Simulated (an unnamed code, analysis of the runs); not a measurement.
## A single-molecule junction: 4,4'-bipyridine, between Au (111) faces with pyramids

Wanted: the relaxed junction, T(E), conductance and thermopower.

The experiment to be reproduced. Break junctions of 4,4'-bipyridine on gold show two conductance states, at 1.6 × 10⁻⁴ and 6 × 10⁻⁴ G0 (Quek et al., Nat. Nanotechnol. (2009), arXiv:0901.1139).

Calculated with the unnamed code; DFT PBE, plane waves, PAW; relaxation of a junction, electrodes held but for their tips, in the first sound run; inputs show where later runs differ.

## 1. Set-up

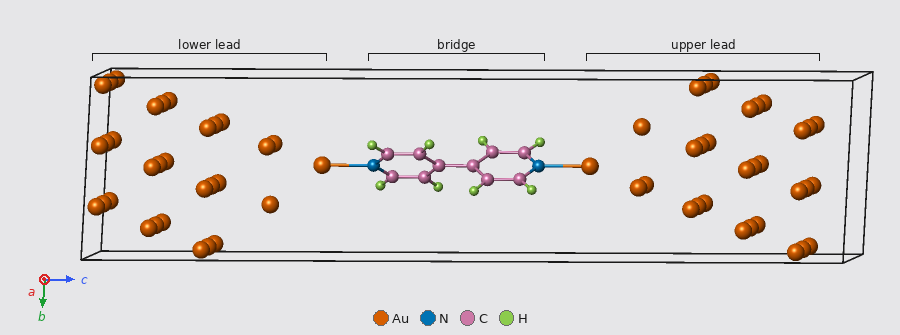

Start, viewed from the side, with the c axis across the page; gold orange, nitrogen blue, carbon pink, hydrogen green.

The cell holds 82 atoms: 62 Au, 2 N, 10 C and 8 H. Cell: a = 8.825 Å, b = 8.825 Å, c = 32.818 Å, α = 90.0°, β = 90.0°, γ = 60.0°. Electrodes: Au (111) 3x3 face with a four-atom pyramid; the apex atoms were set 11.538 Å apart; the free molecule is c1cc(-c2ccncc2)ccn1. Regions: lower lead, 31 atoms (31 Au); bridge, 20 atoms (2 N, 10 C and 8 H); upper lead, 31 atoms (31 Au). The structure is stacked along c, and the current runs across the ab planes.

## 2. Relaxation of the scattering region

The bridge and the electrodes' tips relax, while 54 atoms stay at the lead's spacing, so that the ends still repeat as a lead.

File input.yaml:

```yaml
crystal:
  lattice:
    - [8.8246926292, 0.0, 0.0]
    - [4.4123463146, 7.6424079975, 0.0]
    - [0.0, 0.0, 32.8176030935]
  atoms:
    - { symbol: Au, position: [0.722222222, 0.722222222, 0.0] }
    - { symbol: Au, position: [0.722222222, 0.055555556, 0.0] }
    - { symbol: Au, position: [0.722222222, 0.388888889, 0.0] }
    - { symbol: Au, position: [0.055555556, 0.722222222, 0.0] }
    - { symbol: Au, position: [0.055555556, 0.055555556, 0.0] }
    - { symbol: Au, position: [0.055555556, 0.388888889, 0.0] }
    - { symbol: Au, position: [0.388888889, 0.722222222, 0.0] }
    - { symbol: Au, position: [0.388888889, 0.055555556, 0.0] }
    - { symbol: Au, position: [0.388888889, 0.388888889, 0.0] }
    - { symbol: Au, position: [0.833333333, 0.833333333, 0.073185635] }
    - { symbol: Au, position: [0.833333333, 0.166666667, 0.073185635] }
    - { symbol: Au, position: [0.833333333, 0.5, 0.073185635] }
    - { symbol: Au, position: [0.166666667, 0.833333333, 0.073185635] }
    - { symbol: Au, position: [0.166666667, 0.166666667, 0.073185635] }
    - { symbol: Au, position: [0.166666667, 0.5, 0.073185635] }
    - { symbol: Au, position: [0.5, 0.833333333, 0.073185635] }
    - { symbol: Au, position: [0.5, 0.166666667, 0.073185635] }
    - { symbol: Au, position: [0.5, 0.5, 0.073185635] }
    - { symbol: Au, position: [0.944444444, 0.944444444, 0.14637127] }
    - { symbol: Au, position: [0.944444444, 0.277777778, 0.14637127] }
    - { symbol: Au, position: [0.944444444, 0.611111111, 0.14637127] }
    - { symbol: Au, position: [0.277777778, 0.944444444, 0.14637127] }
    - { symbol: Au, position: [0.277777778, 0.277777778, 0.14637127] }
    - { symbol: Au, position: [0.277777778, 0.611111111, 0.14637127] }
    - { symbol: Au, position: [0.611111111, 0.944444444, 0.14637127] }
    - { symbol: Au, position: [0.611111111, 0.277777778, 0.14637127] }
    - { symbol: Au, position: [0.611111111, 0.611111111, 0.14637127] }
    - { symbol: Au, position: [0.388888889, 0.388888889, 0.219556905] }
    - { symbol: Au, position: [0.722222222, 0.388888889, 0.219556905] }
    - { symbol: Au, position: [0.388888889, 0.722222222, 0.219556905] }
    - { symbol: Au, position: [0.5, 0.5, 0.287619545] }
    - { symbol: "N", position: [0.500000661, 0.499997952, 0.355110763] }
    - { symbol: C, position: [0.350070824, 0.56862764, 0.376711769] }
    - { symbol: C, position: [0.343456455, 0.571436543, 0.418929633] }
    - { symbol: C, position: [0.500001497, 0.499995894, 0.441003037] }
    - { symbol: C, position: [0.656546092, 0.428555989, 0.418929472] }
    - { symbol: C, position: [0.649930785, 0.431367015, 0.376711614] }
    - { symbol: C, position: [0.500001848, 0.499995996, 0.48581133] }
    - { symbol: C, position: [0.585106346, 0.571436611, 0.507884703] }
    - { symbol: C, position: [0.581300989, 0.568627721, 0.550102567] }
    - { symbol: "N", position: [0.500001045, 0.499997989, 0.571703602] }
    - { symbol: C, position: [0.418701791, 0.431366989, 0.550102785] }
    - { symbol: C, position: [0.414897217, 0.428556084, 0.507884927] }
    - { symbol: H, position: [0.231054721, 0.62353869, 0.358655431] }
    - { symbol: H, position: [0.21757933, 0.630255364, 0.434198367] }
    - { symbol: H, position: [0.782423514, 0.36973672, 0.434198033] }
    - { symbol: H, position: [0.768946576, 0.376457217, 0.358655125] }
    - { symbol: H, position: [0.652164829, 0.630255221, 0.492615992] }
    - { symbol: H, position: [0.645406145, 0.623538714, 0.568158886] }
    - { symbol: H, position: [0.354596138, 0.376457025, 0.568159329] }
    - { symbol: H, position: [0.347839007, 0.369736769, 0.4926164] }
    - { symbol: Au, position: [0.5, 0.5, 0.63919482] }
    - { symbol: Au, position: [0.611111111, 0.611111111, 0.70725746] }
    - { symbol: Au, position: [0.277777778, 0.611111111, 0.70725746] }
    - { symbol: Au, position: [0.611111111, 0.277777778, 0.70725746] }
    - { symbol: Au, position: [0.388888889, 0.388888889, 0.780443095] }
    - { symbol: Au, position: [0.388888889, 0.722222222, 0.780443095] }
    - { symbol: Au, position: [0.388888889, 0.055555556, 0.780443095] }
    - { symbol: Au, position: [0.722222222, 0.388888889, 0.780443095] }
    - { symbol: Au, position: [0.722222222, 0.722222222, 0.780443095] }
    - { symbol: Au, position: [0.722222222, 0.055555556, 0.780443095] }
    - { symbol: Au, position: [0.055555556, 0.388888889, 0.780443095] }
    - { symbol: Au, position: [0.055555556, 0.722222222, 0.780443095] }
    - { symbol: Au, position: [0.055555556, 0.055555556, 0.780443095] }
    - { symbol: Au, position: [0.5, 0.5, 0.85362873] }
    - { symbol: Au, position: [0.5, 0.833333333, 0.85362873] }
    - { symbol: Au, position: [0.5, 0.166666667, 0.85362873] }
    - { symbol: Au, position: [0.833333333, 0.5, 0.85362873] }
    - { symbol: Au, position: [0.833333333, 0.833333333, 0.85362873] }
    - { symbol: Au, position: [0.833333333, 0.166666667, 0.85362873] }
    - { symbol: Au, position: [0.166666667, 0.5, 0.85362873] }
    - { symbol: Au, position: [0.166666667, 0.833333333, 0.85362873] }
    - { symbol: Au, position: [0.166666667, 0.166666667, 0.85362873] }
    - { symbol: Au, position: [0.611111111, 0.611111111, 0.926814365] }
    - { symbol: Au, position: [0.611111111, 0.944444444, 0.926814365] }
    - { symbol: Au, position: [0.611111111, 0.277777778, 0.926814365] }
    - { symbol: Au, position: [0.944444444, 0.611111111, 0.926814365] }
    - { symbol: Au, position: [0.944444444, 0.944444444, 0.926814365] }
    - { symbol: Au, position: [0.944444444, 0.277777778, 0.926814365] }
    - { symbol: Au, position: [0.277777778, 0.611111111, 0.926814365] }
    - { symbol: Au, position: [0.277777778, 0.944444444, 0.926814365] }
    - { symbol: Au, position: [0.277777778, 0.277777778, 0.926814365] }
kpoints:
  mp_grid: { grid: [2, 2, 1] }
scf:
  occupations: { method: fermi_dirac, width: 0.1 }
hamiltonian:
  xc: pbe
relax:
  constraints:
    - { sites: [0, 1, 2, 3, 4, 5, 6, 7, 8, 9, 10, 11, 12, 13, 14, 15, 16, 17, 18, 19, 20, 21, 22, 23, 24, 25, 26, 55, 56, 57, 58, 59, 60, 61, 62, 63, 64, 65, 66, 67, 68, 69, 70, 71, 72, 73, 74, 75, 76, 77, 78, 79, 80, 81] }
  f_tol: 0.05
  max_steps: 35
```

Run with:

```sh
$ dft run input.yaml --threads 16 --pin off --max-ram 32768MiB --backend cpu --events-out ev --progress --plain --runs-dir out
```

Then come: the open system; landauer integrals; the molecule alone.

What does the calculation give for the conductance, PBE?

The junction conducts 0.0342 G₀ at 300 K; the nearest peak of T(E) above 0.3 on either side, where the window holds one (others may lie past its ends), lies 0.15 eV above the Fermi level. The computed conductance of 0.034 G₀ stands against 1.6e-4 to 6.0e-4 G₀ measured, 57 times the nearest measured value. One ideal geometry is set against a histogram over many junctions.

- HOMO-LUMO gap of the free, neutral molecule: 3.36 eV
- conductance, PBE: 0.0342 G₀

A peak of T(E) lies close to the Fermi level, so the values hang on its place, which a semilocal functional gives only roughly, and a spin-polarised solution was not tried. The energy step of 0.05 eV was too wide for the program's own thermal average, so the values at 300 K come from a linear interpolation of T(E) and are rough where T(E) is steep. The mesh of 4 × 4 points across the current is coarse: where the lead's channel count steps, T(E) can show bumps that belong to the mesh. Transport is coherent and elastic here: the atoms are frozen, so scattering by vibrations plays no part. Neighbouring rings are twisted by up to 20°; a twist weakens the π coupling, and this is one conformer of several. The free region is short: held atoms still bear up to 0.6 eV/Å after a relaxation. Spin-orbit coupling is left out, which matters for the bands of heavy atoms. In 1 run the program finds the step of the lead's Hamiltonian too large, so longer leads may change the transmission.

Measured cost of this study's runs, whether or not they are used above (unnamed code, PBE, cutoff 420 eV), all on 16 threads of Arm Neoverse N1, shared host:

| run | formula | atoms | k-mesh | wall time |
| --- | --- | --- | --- | --- |
| relaxation of atoms | H4C5N | 20 | 1×1×1 | 25 s |
| relaxation of atoms | H4Au31C5N | 82 | 2×2×1 | 9.3 min |
| SCF, transmission and DOS | H4Au31C5N | 82 | 4×4×1 | 67 min |

[Logs are printed without paths, hosts, clocks, repeated set-up lines and the standing remarks that a program may print on its own settings, such as how far it seeks lower states.]

[Hosts, paths, dates, database ids (printed as entryN), source tags and the programs' standing remarks are cut or masked in the printed files.]
